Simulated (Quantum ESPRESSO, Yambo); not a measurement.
# WS2 (Tungstenite): Bethe-Salpeter spectra with Yambo, part 3 of 3

Wanted: excitons and ε₂ of WS2 (Tungstenite), with cost.

Quantum ESPRESSO 7.5 and Yambo 5.3.0; PBEsol and many-body steps on it, plane waves. Known limits of the many-body steps: not at the basis limit; no spin-orbit coupling in some runs; bindings not settled in the k mesh.

So far. Step 8 (Empty states on the mesh, 6×6×6 mesh, 50 bands): On this mesh the gap is 0.872 eV. Step 10 (k mesh (6×6×6)): The lowest state lies at 1.789 eV, 0.367 eV under the direct gap.

### Step 10. k mesh (6×6×6) (continued)

Level of this step: Bethe-Salpeter equation on PBEsol with a scissors shift with spin-orbit coupling, plane waves, norm-conserving pseudopotentials (Yambo).

The ε₂ has structure finer than the step of the table below, so its rows give means over 0.2 eV, whole bins alone (the curve runs from 0 to 4 eV). Peaks (eV: height): BSE 1.85: 14.9, 2.25: 11.6, 3.05: 19.9, 3.35: 18.8, 3.90: 14.5; no electron-hole interaction 2.20: 16.2, 2.60: 11.1, 3.25: 18.1.

Field along x; broadening 0.1 eV; transition window only. Limits: finite bands, cutoff and mesh. ε₂ against photon energy; means over each step:

```csv
photon energy (eV),BSE,no electron-hole interaction
0.2,0.176,0.134
0.4,0.212,0.156
0.6,0.261,0.185
0.8,0.333,0.224
1.0,0.448,0.279
1.2,0.658,0.362
1.4,1.14,0.499
1.6,2.92,0.763
1.8,11.1,1.44
2.0,7.42,4.55
2.2,9.79,12.9
2.4,6.81,6.79
2.6,9.92,9.56
2.8,13.3,6.32
3.0,18.0,8.50
3.2,16.6,15.4
3.4,16.3,16.4
3.6,12.2,15.3
3.8,13.5,14.5
```

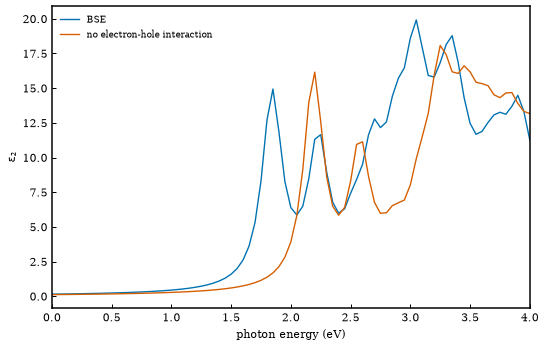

ε₂, plotted against photon energy.

The window of bands is narrower than in the first exciton run, so this row is not like for like with it.

### Step 11. Spectrum in a wider window

Input file bse6.in:

```
optics
bss
bse
em1s
dipoles
rim_cut
RandQpts= 1000000
RandGvec= 1 RL
Chimod= "HARTREE"
BSKmod= "SEX"
BSEmod= "resonant"
BSSmod= "h"
BSENGexx= 20 Ry
BSENGBlk= 4 Ry
% BSEQptR
 1 | 1 |
%
% BSEBands
 19 | 34 |
%
% BEnRange
 0 | 7 | eV
%
% BDmRange
 0.1 | 0.1 | eV
%
BEnSteps= 141
% BLongDir
 1 | 0 | 0 |
%
% BndsRnXs
 9 | 50 |
%
NGsBlkXs= 4 Ry
% LongDrXs
 1 | 1 | 1 |
%
% KfnQP_E
 0.534 | 1.0 | 1.0 |
%
BSHayTrs= -0.02
FFTGvecs= 30 Ry
```

Command:

```bash
OMP_NUM_THREADS=2 mpirun -n 2 yambo -F bse6.in -J bse6,bse5_W -C bse6 > bse6.log
```

What it wrote:

```text
 Yambo, version 5.3.0

 [02] CORE Variables Setup
 =========================

  [... cell, symmetries and grids as in the set-up ...]

  [02.05] Energies & Occupations
  ==============================

  [X] === General ===
  [X] Electronic Temperature                        :  0.000000  0.000000 [eV K]
  [X] Bosonic    Temperature                        :  0.000000  0.000000 [eV K]
  [X] Finite Temperature mode                       : no
  [X] El. density                                   :  0.48843E+24 [cm-3]
  [X] Fermi Level                                   :  11.68215 [eV]

  [X] === Gaps and Widths ===
  [X] Conduction Band Min                           :  0.871956 [eV]
  [X] Valence Band Max                              :  0.000000 [eV]
  [X] Filled Bands                                  :  26
  [X] Empty Bands                                   :   27   50
  [X] Direct Gap                                    :  1.622003 [eV]
  [X] Direct Gap localized at k                     :  25
  [X] Indirect Gap                                  :  0.871956 [eV]
  [X] Indirect Gap between kpts                     :   32    9
  [X] Last valence band width                       :  1.921769 [eV]
  [X] 1st conduction band width                     :  1.313888 [eV]

 [03] Transferred momenta grid and indexing
 ==========================================

 IBZ Q-points                                      :   32
 BZ  Q-points                                      :  216

 K/Q-points units:
 rlu = crystal or reduced units; cc = cartesian coordinates; iku = interal k-units

 Q [ 1]         [rlu]:  0.000000  0.000000  0.000000
 Q [ 2]         [rlu]: -0.58467E-16 -0.58467E-16  0.16667
 Q [ 3]         [rlu]: -0.89178E-16 -0.89178E-16  0.33333
[...]
[coarse-grid] Minimum Bare Gap        [ev]:  0.871956
  [coarse-grid] Minimum Gap Correction  [ev]:  0.534000

  Eqp @ K [ 1]
  -74.42201 -74.42201 -45.82873 -45.82873 -36.09830 -36.09830 -35.92441 -35.92441
  -15.70700 -15.70700 -13.68284 -13.68284  -7.73114  -7.73114  -3.73975  -3.73975
  -3.465296 -3.465295 -2.467049 -2.467048 -2.236017 -2.236016 -1.560080 -1.560079
[...]
13.21856  13.21857
  Eqp @ K [ 2]
[...]
12.72428  12.73377
  Eqp @ K [ 3]
[...]
13.21598  13.21976
[...]
Eqp @ K [ 8]
[...]
Eqp @ K [ 9]
[...]
13.43865  13.51770
[...]
-1.871977 -1.843161  2.217954  2.246360  2.520696  2.550221  3.673051  3.707983
     [... 133 further rows ...]
   10.26060  10.26061  10.28722  10.28723  11.70379  11.70379  12.76480  12.76480
   12.80802  12.80804

 [06] Dipoles
 ============

  [06.01] Setup: observables and procedures
  =========================================

  [WARNING] [r,Vnl^pseudo] included in position and velocity dipoles.

  [WARNING] In case H contains other non local terms, these are neglected

 [07] Static Dielectric Matrix
 =============================

    [08.01.05.02] Main kernel loop
    ==============================

    [08.01.05.03] Wave-Function Phases
    ==================================

    [BSE] WF phases found       :  83.62630 [o/o]

   [08.01.06] BSE solver(s) @q1
   ============================

   [08.01.07] Haydock Solver in the optics basis @q1 using the hermitian scheme
   ============================================================================

   Accuracy (requested)      : -0.020000 [o/o]

   [WARNING] [EPS_extend] Possible inaccuracy in the EPS prolungation

   [WARNING] [EPS_extend] Possible inaccuracy in the EPS prolungation

   [WARNING] [EPS_extend] Possible inaccuracy in the EPS prolungation

[...]
[WARNING] [EPS_extend] Possible inaccuracy in the EPS prolungation

   [WARNING] [EPS_extend] Possible inaccuracy in the EPS prolungation
   Iterations                :  110

 [11] Game Over & Game summary
```

Numbers from this step:

```
transitions in the window           : 13824
direct gap of the transition levels : 2.156 eV
```

### Step 12. The runs together

```csv
run,mesh,transitions,broadening (eV),direct gap (eV),lowest state (eV),binding (eV),mesh cell's term (eV),tallest peak (eV),height
excitons,4×4×4,2048,0.1,2.720,2.391,0.328,0.280,3.10,24.6
k mesh (6×6×6),6×6×6,3456,0.1,2.156,1.789,0.367,0.152,3.05,19.9
spectrum in a wider window,6×6×6,13824,0.1,2.156,-,-,-,3.05,22.4
```

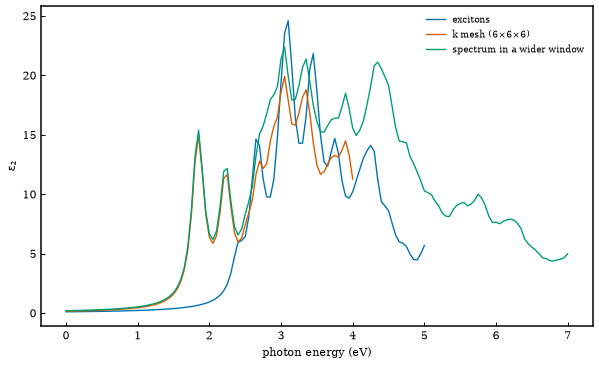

The spectra of the runs.

### Step 13. Outcome

```yaml
excitons: lowest state 2.391 eV (not settled in the k mesh)
k_mesh_6x6x6: lowest state 1.789 eV
spectrum_in_a_wider_window: tallest peak 3.0 eV
```

**Reading.** On the 4×4×4 mesh the lowest exciton lies at 2.391 eV, 0.328 eV below the direct gap; one cell of the mesh carries a screened Coulomb term of 0.28 eV by a cubic estimate, rough for this lattice, so this binding is not shown settled. That state is dark or weak; the first strong one lies at 2.400 eV. Bindings below are those of the lowest state. k mesh (6×6×6), against «excitons (4×4×4)»: the lowest state moves by −0.603 eV (keys changed: BSEBands, BEnRange, BEnSteps, the mesh and the band window). Spectrum in a wider window, against «k mesh (6×6×6)»: the tallest peak stays (keys changed: BSEBands, BSSmod, BEnRange, BSHayTrs, BEnSteps and the band window). Lines within a few meV of each other can be one level split by numerical noise, or distinct levels. Screening is static and electronic alone, and only transitions inside the band window count.

[Paths, hosts, dates, memory and timing lines, banners, echoed tables and standing remarks are left out of the program output.]

[Logs are printed without paths, hosts, clocks, repeated set-up lines and the standing remarks that a program may print on its own settings, such as how far it seeks lower states.]

[Runs of the session that timed out or met a known fault of the program may be left out.]

[Hosts, paths, dates, database ids (printed as entryN), source tags and the programs' standing remarks are cut or masked in the printed files.]
